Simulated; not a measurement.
# Spin Hamiltonian of Gd³⁺ in scheelite CaWO4 from first principles

Aim: the g tensor that the resonance of Gd³⁺ in scheelite CaWO4 should show and the anisotropy of its spins, with the hyperfine coupling at the magnetic ion. The results are then compared with published measurements.

Calculated with an electronic-structure code; DFT, PBE+U, plane-wave PAW, PAW set soft_2, collinear spin, scalar-relativistic.

## (1) Starting point

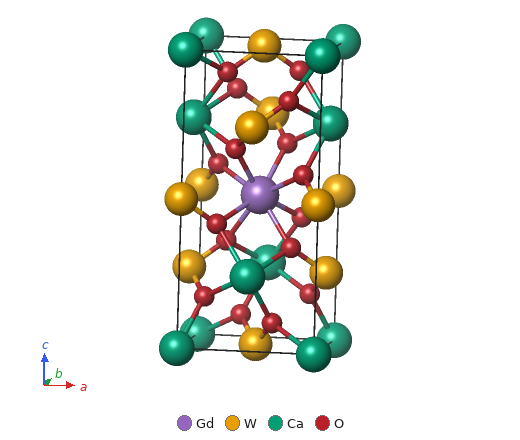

The cell as given, slightly off an axis (gadolinium purple, tungsten orange, calcium teal, oxygen red). Some periodic images of atoms are drawn too.

The cell holds 24 atoms: 1 Gd, 4 W, 3 Ca and 16 O. Cell: a = 5.243 Å, b = 5.243 Å, c = 11.374 Å, α = 90.0°, β = 90.0°, γ = 90.0°. It derives from CaWO4. Nearest the centre at fractional (0.000, 0.000, 0.500): Gd1 at 0.00 Å, O10 at 2.44 Å, O13 at 2.44 Å, O23 at 2.44 Å, O20 at 2.44 Å, O17 at 2.48 Å, O12 at 2.48 Å, O15 at 2.48 Å. The cell carries charge +1.

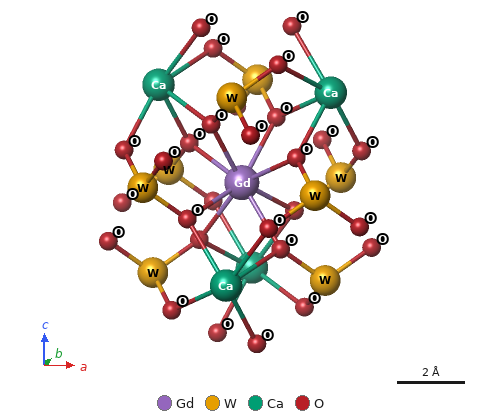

The atoms within 5 Å of the centre.

## (2) Relaxing the centre

Bond lengths round the centre set its levels, so the positions are relaxed before any magnetic property is read; the host's cell is kept.

File input.yaml:

```yaml
crystal:
  lattice:
    - [0.0, 5.2429, 0.0]
    - [-5.2429, 0.0, 0.0]
    - [0.0, 0.0, 11.3737]
  atoms:
    - { symbol: Gd, position: [0.0, 0.0, 0.5], spin: 7.0 }
    - { symbol: W, position: [0.0, 0.0, 0.0] }
    - { symbol: W, position: [0.5, 0.5, 0.5] }
    - { symbol: W, position: [0.5, 0.0, 0.25] }
    - { symbol: W, position: [0.0, 0.5, 0.75] }
    - { symbol: Ca, position: [0.5, 0.5, 0.0] }
    - { symbol: Ca, position: [0.0, 0.5, 0.25] }
    - { symbol: Ca, position: [0.5, 0.0, 0.75] }
    - { symbol: O, position: [0.6507, 0.7586, 0.1644] }
    - { symbol: O, position: [0.1507, 0.2586, 0.6644] }
    - { symbol: O, position: [0.7586, 0.8493, 0.9144] }
    - { symbol: O, position: [0.2586, 0.3493, 0.4144] }
    - { symbol: O, position: [0.8493, 0.7414, 0.6644] }
    - { symbol: O, position: [0.3493, 0.2414, 0.1644] }
    - { symbol: O, position: [0.7414, 0.6507, 0.4144] }
    - { symbol: O, position: [0.2414, 0.1507, 0.9144] }
    - { symbol: O, position: [0.3493, 0.7414, 0.5856] }
    - { symbol: O, position: [0.8493, 0.2414, 0.0856] }
    - { symbol: O, position: [0.2414, 0.6507, 0.8356] }
    - { symbol: O, position: [0.7414, 0.1507, 0.3356] }
    - { symbol: O, position: [0.1507, 0.7586, 0.0856] }
    - { symbol: O, position: [0.6507, 0.2586, 0.5856] }
    - { symbol: O, position: [0.2586, 0.8493, 0.3356] }
    - { symbol: O, position: [0.7586, 0.3493, 0.8356] }
magnetization:
  spin_polarized: true
total_charge: 1
kpoints:
  mp_grid: { grid: [2, 2, 1] }
scf:
  lower_state_search: "off"
  occupations: { method: fermi_dirac, width: 0.01 }
hamiltonian:
  xc: pbe
  hubbard: [{ species: Gd, l: f, u_eff: 8 }]
output:
  efg:
    contact_densities: true
    quadrupole_moments_barn: { Gd: 1.35, Ca: -0.0408, O: -0.02558 }
  forces: true
relax:
  f_tol: 0.03
  max_steps: 40
```

The run is started by

```console
$ dft run input.yaml --threads 8 --pin off --max-ram 16384MiB --backend cpu --events-out ev --progress --plain --runs-dir out
```

Numbers of over 12 decimals in the logs are rounded to 6 here.

What it wrote:

```text
[...]
Gd, W: output.efg is read without spin–orbit coupling, which moves field gradients at and beside such atoms by some per cent and up to a factor of two; PAW files take it under magnetization.noncollinear and magnetization.spin_orbit
Engine: dft, aarch64-unknown-linux-gnu
Pseudopotentials: kind: paw
Pseudopotential: Gd, paw, valence charge 18, recommended cutoff 420 eV (normal), Gd.paw
Pseudopotential: W, paw, valence charge 14, recommended cutoff 420 eV (normal), W.paw
Pseudopotential: Ca, paw, valence charge 10, recommended cutoff 420 eV (normal), Ca.paw
Pseudopotential: O, paw, valence charge 6, recommended cutoff 420 eV (normal), O.paw
Functional definition: PBE
  parameter kappa = 0.804
  parameter beta = 0.066725
  exchange = pbe_x(kappa = kappa, mu = beta*pi^2/3)
  correlation = pbe_c(beta = beta)
Crystal: 24 atoms, lattice volume = 312.640 Å³
Basis set: ecut = 420 eV, 6111 PW (Γ), exchange–correlation on 72×72×160 points (8 copies of the dense FFT grid, shifted against one another)
Bands: 127, of which v1, the nominal top of the filled ones, is band 100 counted from 1 (99 counted from 0)
Symmetry: 4 space group operations
Space group: P-4 (ITA 81), of the structure as read, at distance tolerance 6.8e-5 Å
Magnetic group: BNS 81.33 (UNI 693), of the structure as read, at distance tolerance 6.8e-5 Å
k-points: 3 of 4
Non-local potential: Gd, projectors of the file, l = 0: 3, l = 1: 2, l = 2: 2, l = 3: 3
Non-local potential: W, projectors of the file, l = 0: 3, l = 1: 2, l = 2: 2, l = 3: 1
[...]
electrostatic potential = -11773.962528 V   contact ρ = 3982639.204218 e/Å³   contact ρ_s (e/Å³): all electrons +6.241165, valence +78.394297
[...]
atom   5  W  V_zz =   +13.289956   η = 0.7207   by run symmetry: allowed
            electrostatic potential = -14802.562513 V   contact ρ = 8822181.951758 e/Å³   contact ρ_s (e/Å³): all electrons -0.061836, valence -0.060824
[...]
--- Band table (eV; the first three rows and the last of 6) ---
[...]
Occupation matrices written to <dir>
--- Relaxed structure (5 steps of the walk, 5 accepted, 0 SCFs on fresh bases) ---
  F+E_penalty+E_count = -65436.55822988 eV   max|allowed force component| = 1.315e-2 eV/Å
  atoms:
    - { symbol: Gd, position: [0, 0, 0.500000] }
    - { symbol: W, position: [0, 0, 0] }
    - { symbol: W, position: [0.500000, 0.500000, 0.500000] }
    - { symbol: W, position: [0.500000, 0, 0.250862] }
    - { symbol: W, position: [0, 0.500000, 0.749138] }
    - { symbol: Ca, position: [0.500000, 0.500000, 0] }
    - { symbol: Ca, position: [0, 0.500000, 0.243991] }
    - { symbol: Ca, position: [0.500000, 0, 0.756009] }
    - { symbol: O, position: [0.651834, 0.756820, 0.166104] }
    - { symbol: O, position: [0.152857, 0.256232, 0.660118] }
    - { symbol: O, position: [0.759729, 0.843928, 0.912996] }
    - { symbol: O, position: [0.253868, 0.344913, 0.415637] }
    - { symbol: O, position: [0.847143, 0.743768, 0.660118] }
    - { symbol: O, position: [0.348166, 0.243180, 0.166104] }
    - { symbol: O, position: [0.746132, 0.655087, 0.415637] }
    - { symbol: O, position: [0.240271, 0.156072, 0.912996] }
[...]
- { symbol: O, position: [0.156072, 0.759729, 0.087004] }
    - { symbol: O, position: [0.655087, 0.253868, 0.584363] }
    - { symbol: O, position: [0.256232, 0.847143, 0.339882] }
    - { symbol: O, position: [0.756820, 0.348166, 0.833896] }
[key lines of the parts left out:]
SCF converged after 6 iterations
Magnetization: 7.0000 μB (103.0000 up, 96.0000 down)
Free energy (F): -65436.558230 eV
Fermi energy:    9.875584 eV
```

The job ended after 14 s (8 threads of Arm Neoverse V2, shared host; peak memory 1.4 GiB; 88 s of CPU time).

Relaxation path:

| step | energy less that of the first step (eV) | largest force component (eV/Å) |
| --- | --- | --- |
| 1 | 0.0000 | 2.1297 |
| 2 | -0.2491 | 0.4030 |
| 3 | -0.3226 | 0.1321 |
| 4 | -0.3266 | 0.0586 |
| 5 | -0.3273 | 0.0132 |

The run keeps the 4 symmetry operations that it works with, so distortions that break them were not tested.

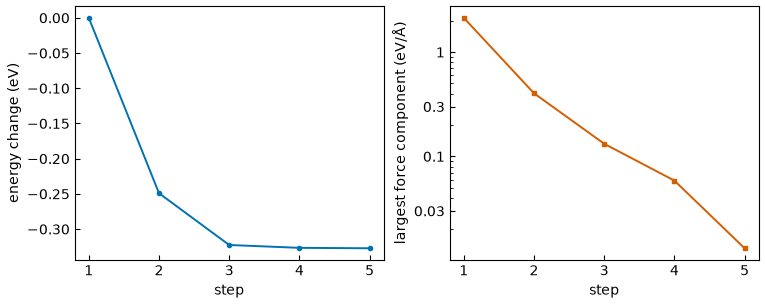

Energy and largest force along the relaxation.

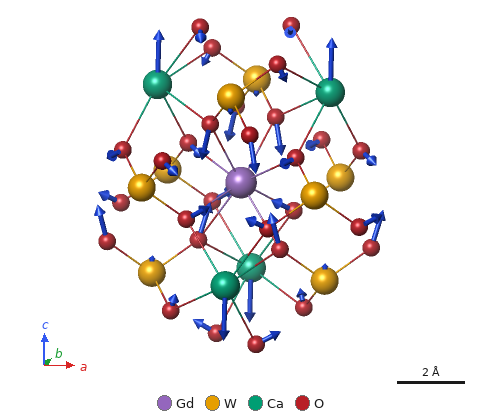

Displacements in the relaxation near the centre, exaggerated; the longest in the cell stands for 0.07 Å.

The atoms that moved most (Å):

| atom | dx | dy | dz | length |
| --- | --- | --- | --- | --- |
| Ca8 | 0.000 | 0.000 | 0.068 | 0.068 |
| Ca7 | 0.000 | 0.000 | -0.068 | 0.068 |
| O13 | -0.012 | -0.011 | -0.049 | 0.052 |
| O10 | 0.012 | 0.011 | -0.049 | 0.052 |
| O23 | 0.011 | -0.012 | 0.049 | 0.052 |
| O20 | -0.011 | 0.012 | 0.049 | 0.052 |
| O22 | 0.025 | 0.023 | -0.014 | 0.037 |
| O17 | -0.025 | -0.023 | -0.014 | 0.037 |

The relaxation ends 14 meV an atom lower, with a largest force component of 0.013 eV/Å.

## (3) Spin density and spin-orbit coupling

One collinear run gives the spin density, also at the nuclei; a second pass then couples the two spin channels by spin-orbit coupling for several directions of the moment, which gives orbital moments and direction energies. U = 8 eV on Gd is meant to offset the tendency of semilocal functionals to spread the spin.

File input.yaml:

```yaml
crystal:
  lattice:
    - [0.0, 5.2429, 0.0]
    - [-5.2429, 0.0, 0.0]
    - [0.0, 0.0, 11.3737]
  atoms:
    - { symbol: Gd, position: [0.0, 0.0, 0.5], spin: 6.9 }
    - { symbol: W, position: [0.0, 0.0, 0.0] }
    - { symbol: W, position: [0.5, 0.5, 0.5] }
    - { symbol: W, position: [0.5, 0.0, 0.2508619954] }
    - { symbol: W, position: [0.0, 0.5, 0.7491380046] }
    - { symbol: Ca, position: [0.5, 0.5, 0.0] }
    - { symbol: Ca, position: [0.0, 0.5, 0.2439907303] }
    - { symbol: Ca, position: [0.5, 0.0, 0.7560092697] }
    - { symbol: O, position: [0.6518341072, 0.7568198669, 0.1661039694] }
    - { symbol: O, position: [0.1528571047, 0.256231925, 0.6601182364] }
    - { symbol: O, position: [0.7597292096, 0.843927807, 0.9129961003] }
    - { symbol: O, position: [0.2538684271, 0.3449126423, 0.4156369762] }
    - { symbol: O, position: [0.8471428953, 0.743768075, 0.6601182364] }
    - { symbol: O, position: [0.3481658928, 0.2431801331, 0.1661039694] }
    - { symbol: O, position: [0.7461315729, 0.6550873577, 0.4156369762] }
    - { symbol: O, position: [0.2402707904, 0.156072193, 0.9129961003] }
    - { symbol: O, position: [0.3449126423, 0.7461315729, 0.5843630238] }
    - { symbol: O, position: [0.843927807, 0.2402707904, 0.0870038997] }
    - { symbol: O, position: [0.2431801331, 0.6518341072, 0.8338960306] }
    - { symbol: O, position: [0.743768075, 0.1528571047, 0.3398817636] }
    - { symbol: O, position: [0.156072193, 0.7597292096, 0.0870038997] }
    - { symbol: O, position: [0.6550873577, 0.2538684271, 0.5843630238] }
    - { symbol: O, position: [0.256231925, 0.8471428953, 0.3398817636] }
    - { symbol: O, position: [0.7568198669, 0.3481658928, 0.8338960306] }
magnetization:
  spin_polarized: true
total_charge: 1
kpoints:
  mp_grid: { grid: [3, 3, 2] }
scf:
  lower_state_search: "off"
  occupations: { method: fermi_dirac, width: 0.01 }
hamiltonian:
  xc: pbe
  hubbard: [{ species: Gd, l: f, u_eff: 8 }]
output:
  efg:
    contact_densities: true
    quadrupole_moments_barn: { Gd: 1.35, Ca: -0.0408, O: -0.02558 }
  forces: true
  eigenstates:
    nscf_kmesh: { grid: [3, 3, 2] }
    top_band: c116
    magnetocrystalline_anisotropy:
      directions: [[1, 0, 0], [0, 1, 0], [0, 0, 1], [1, 1, 0], [1, 0, 1], [0, 1, 1]]
# [... lines on directions and stored grids left out ...]
```

What it wrote:

```text
[...]
Crystal: 24 atoms, lattice volume = 312.640 Å³
Basis set: ecut = 420 eV, 6111 PW (Γ), exchange–correlation on 72×72×160 points (8 copies of the dense FFT grid, shifted against one another)
Bands: 127, of which v1, the nominal top of the filled ones, is band 100 counted from 1 (99 counted from 0)
Symmetry: 4 space group operations
[...]
k-points: 6 of 18
[...]
Starting moments: Σ|m| = 6.9 μB on 1 of 24 sites
[...]
SCF iter   1: F=—  HF=-65460.598417 eV  |F-HF|=—  |Δ(HF+E_count)|=         —  Δρ=2.87e-1 (↑1.11e-1 ↓2.87e-1)  dr2=8.78e2  dr2_m=2.72e1  M=0.063 μB ∫|m|=0.747 μB  β_m=0.30  ethr=3.10e-3  ⟨swp⟩=8.9  Hψ=7832  notcnv=0  defer=68
[...]
SCF iter  21: F=-65436.569029 eV  HF=-65436.569029 eV  |F-HF|=1.84e-8  |Δ(HF+E_count)|=   3.82e-8  Δρ=1.34e-6 (↑1.34e-6 ↓1.26e-6)  dr2=3.21e-8  dr2_m=1.15e-10  M=7.000 μB ∫|m|=7.108 μB  ethr=5.03e-11  ⟨swp⟩=20.1  Hψ=13903  notcnv=0
SCF 1 converged in 21 iterations: F = -65436.569029 eV  dr2 = 3.21e-8
[...]
NSCF: frozen V_eff on 6 k-points
Magnetocrystalline anisotropy: 0 of 6 k-points coupled
Magnetocrystalline anisotropy: 6 of 6 k-points coupled
WARN: output.eigenstates.magnetocrystalline_anisotropy: its error can be most of it. The directions' energies differ by 1.75e-4 eV, and taking the induced magnetisation to first order in the spin–orbit coupling leaves an estimated error of 1.67e-4 eV. Compare self-consistent runs with magnetization.spin_orbit
SCF converged after 21 iterations
Magnetization: 7.0000 μB (103.0000 up, 96.0000 down)
Absolute magnetization: 7.1083 μB (∫|ρ↑−ρ↓|, with the PAW one-centre terms)
[...]
Per-site moments (μB) at R_I (Å): [(6.897896, 0.990303), (3.347451648312291e-5, 0.742004), (-8.400513281488936e-5, 0.743309), (3.6537221640205585e-5, 0.736583), (3.653722164018686e-5, 0.736583), (-1.2373388537788614e-5, 1.011748), (-3.5065287948428e-5, 0.985864), (-3.5065287948620064e-5, 0.985864), (-0.000300459, 0.736583), (-0.00562049, 0.749435), (-6.559414284746696e-5, 0.742004), (-0.00513182, 0.743309), (-0.00562 [...]
Free energy (F): -65436.569029 eV
[...]
Internal energy: -65436.569029 eV  (E = F + TS)
E sigma→0 (E₀):  -65436.569029 eV
Fermi energy:    9.875056 eV
[...]
--- Forces (eV/Å), atoms counted from 1 ---
  atom   1  Gd     0.00000000    -0.00000000     0.00000000
  atom   2  W      0.00000000    -0.00000000     0.00000000
  atom   3  W      0.00000000     0.00000000     0.00000000
  atom   4  W     -0.00000000     0.00000000    -0.01624463
  atom   5  W      0.00000000    -0.00000000     0.01624463
  atom   6  Ca     0.00000000    -0.00000000     0.00000000
  atom   7  Ca     0.00000000     0.00000000    -0.00956989
  atom   8  Ca     0.00000000     0.00000000     0.00956989
  atom   9  O      0.00102655     0.00526443     0.00711444
  atom  10  O      0.00316852     0.01194083    -0.00420340
  atom  11  O      0.00192486    -0.00513257    -0.00069753
  atom  12  O      0.02074942    -0.01348824     0.00771913
  atom  13  O     -0.00316852    -0.01194083    -0.00420340
  atom  14  O     -0.00102655    -0.00526443     0.00711444
  atom  15  O     -0.02074942     0.01348824     0.00771913
  atom  16  O     -0.00192486     0.00513257    -0.00069753
  atom  17  O     -0.01348824    -0.02074942    -0.00771913
  atom  18  O     -0.00513257    -0.00192486     0.00069753
  atom  19  O     -0.00526443     0.00102655    -0.00711444
  atom  20  O     -0.01194083     0.00316852     0.00420340
  atom  21  O      0.00513257     0.00192486     0.00069753
  atom  22  O      0.01348824     0.02074942    -0.00771913
  atom  23  O      0.01194083    -0.00316852     0.00420340
  atom  24  O      0.00526443    -0.00102655    -0.00711444
  max |Σ_I F_I| component: 4.34e-19 eV/Å
[...]
atom   1  Gd V_zz =    -9.305415   η = 0.0000   by run symmetry: allowed   C_q = -303.7553 MHz
[...]
atom   4  W  V_zz =   +13.307519   η = 0.7187   by run symmetry: allowed
[...]
atom   5  W  V_zz =   +13.307519   η = 0.7187   by run symmetry: allowed
[...]
atom  13  O  V_zz =    +2.761383   η = 0.5769   by run symmetry: allowed   C_q = -1.7080 MHz
[...]
atom  20  O  V_zz =    +2.761383   η = 0.5769   by run symmetry: allowed   C_q = -1.7080 MHz
[...]
atom  23  O  V_zz =    +2.761383   η = 0.5769   by run symmetry: allowed   C_q = -1.7080 MHz
[...]
--- Band table (eV; the first three rows and the last of 12) ---
[...]
Occupation matrices written to <dir>
```

It took 83 s on 8 threads; peak memory 3.7 GiB; 11 min of CPU time.

The cell carries 7.00 μB, S = 7/2. Gd (atom 1) has 8 O at 2.40 to 2.44 Å round it and 6.90 μB in its sphere.

From the anisotropy table, summed over the spheres:

| direction | energy (meV) | orbital moment (μB) | on atom 1 (μB) |
| --- | --- | --- | --- |
| [1 0 0] | 0.0000 | 0.0179 | 0.0183 |
| [0 1 0] | 0.0000 | 0.0179 | 0.0183 |
| [0 0 1] | -0.1738 | 0.0181 | 0.0185 |
| [1 1 0] | 0.0015 | 0.0179 | 0.0183 |
| [1 0 1] | -0.0850 | 0.0180 | 0.0184 |
| [0 1 1] | -0.0850 | 0.0180 | 0.0184 |

With g(n) = 2.0023 + L(n)/S, L and S summed over the cell's ions (S = 7/2), fitted to a symmetric tensor and averaged over the point group, the principal values are:

g = 2.0075, isotropic.

The direction energies differ by no more than the pass's own estimate of its error, or it warns of them, so no D is read from them.

Isotropic hyperfine couplings from the spin density at the nuclei:

| atom | nucleus | atoms with this value | A_iso (MHz) |
| --- | --- | --- | --- |
| 1 | ¹⁵⁷Gd | 1 | -23.9 |
| 10 | ¹⁷O | 4 | 0.6 |
| 12 | ¹⁷O | 4 | 0.4 |
| 3 | ¹⁸³W | 3 | -0.2 |
| 2 | ¹⁸³W | 1 | 0.0 |
| 9 | ¹⁷O | 8 | 0.0 |
| 6 | ⁴³Ca | 3 | 0.0 |

The cell carries a net spin moment of 7.00 μB and an absolute one of 7.11 μB.

## (4) Levels and settings side by side

No level is known beforehand to be right for these quantities, so the functional, U and numerical settings are varied. All functionals run on PAW datasets made for PBE.

Times are on 8 threads of Arm Neoverse V2, shared host.

| run | mesh | time | moment (μB) | g₁ | g₂ | g₃ | A_iso ¹⁵⁷Gd (MHz) | A_iso ¹⁷O (MHz) | A_iso ¹⁷O (MHz) |
| --- | --- | --- | --- | --- | --- | --- | --- | --- | --- |
| PBE+U Gd 8 eV | 3×3×2 | 83 s | 7.00 | 2.0074 | 2.0074 | 2.0075 | -23.9 | 0.6 | 0.4 |
| PBE+U Gd 8 eV, smaller cell | 3×3×3 | 32 s | 7.00 | 2.0073 | 2.0074 | 2.0074 | -23.8 | - | - |
| LDA+U Gd 8 eV | 3×3×2 | 52 s | 7.00 | 2.0081 | 2.0081 | 2.0081 | -3.4 | 0.7 | 0.5 |
| PBE+U Gd 6 eV | 3×3×2 | 84 s | 7.00 | 2.0076 | 2.0076 | 2.0077 | -24.0 | 0.6 | 0.4 |
| r2SCAN | 3×3×2 | 77 s | 7.00 | 2.0053 | 2.0053 | 2.0054 | -93.6 | 0.7 | 0.5 |
| PBE+U Gd 8 eV, coarser mesh | 2×2×1 | 57 s | 7.00 | 2.0074 | 2.0074 | 2.0075 | -23.9 | 0.6 | 0.4 |
| PBE+U Gd 8 eV, finer mesh | 4×4×2 | 1.9 min | 7.00 | 2.0075 | 2.0075 | 2.0075 | -23.9 | 0.6 | 0.4 |
| PBE+U Gd 8 eV, cutoff 750 eV | 3×3×2 | 2.1 min | 7.00 | 2.0074 | 2.0074 | 2.0075 | -23.9 | 0.6 | 0.4 |
| PBEsol+U Gd 8 eV | 3×3×2 | 81 s | 7.00 | 2.0076 | 2.0076 | 2.0076 | -19.6 | 0.7 | 0.5 |
| HSE06 | 2×2×1 | 56 s | 7.00 | - | - | - | -15.0 | 0.5 | 0.3 |

(Continued in part 2 of 2.)

[Logs are printed without paths, hosts, clocks, repeated set-up lines and the standing remarks that a program may print on its own settings, such as how far it seeks lower states.]

[Hosts, paths, dates, database ids (printed as entryN), source tags and the programs' standing remarks are cut or masked in the printed files.]
